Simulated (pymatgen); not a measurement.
# X-ray and neutron powder patterns of RuN₂

RuN₂ in the orthorhombic space group Pnnm; a = 4.113 Å, b = 4.931 Å and c = 2.717 Å (computed by DFT). The two patterns below are simulations from the same structure, for Mo Kα radiation (0.7107 Å) and neutrons of 1 Å (without magnetic scattering). The axis Q = 4π sin θ/λ doesn’t depend on the wavelength, so lines of the same planes stand at the same place.

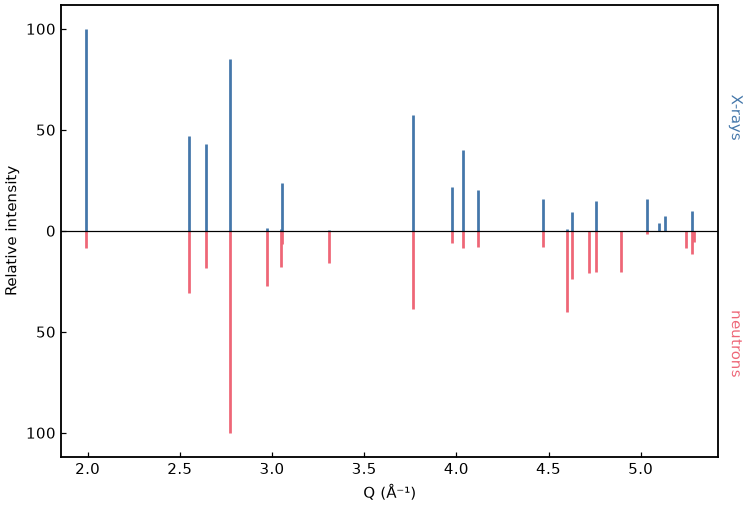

In the range that both cover, (110) (d = 3.159 Å) is the strongest line with X-rays and (101) (d = 2.267 Å) with neutrons. (221) goes from 1 % with X-rays to 40 % with neutrons. (110) goes from 100 % with X-rays to 9 % with neutrons. X-rays scatter from electrons, so Ru with 44 of them outweighs N with 7, and the atoms' scattering falls off towards high Q. Neutrons scatter from nuclei, without such a fall-off, and with scattering lengths that have nothing to do with the number of electrons: 7.0 fm for Ru and 9.4 fm for N. The X-ray pattern was computed with the atoms at rest, the neutron pattern with B factors of 0.8 to 1.4 Å². Both patterns are scaled to their strongest line in the range shown; lines under about 1 % are missing. The structure is taken as given: this run doesn't tell whether it is the form that the compound takes at room conditions.

Wall times of the underlying runs (pymatgen, RuN2), all on 1 thread of Arm Neoverse V1, shared host:

| run | wall time |
| --- | --- |
| X-ray powder pattern | 1.4 s |
| neutron powder pattern | 1.4 s |
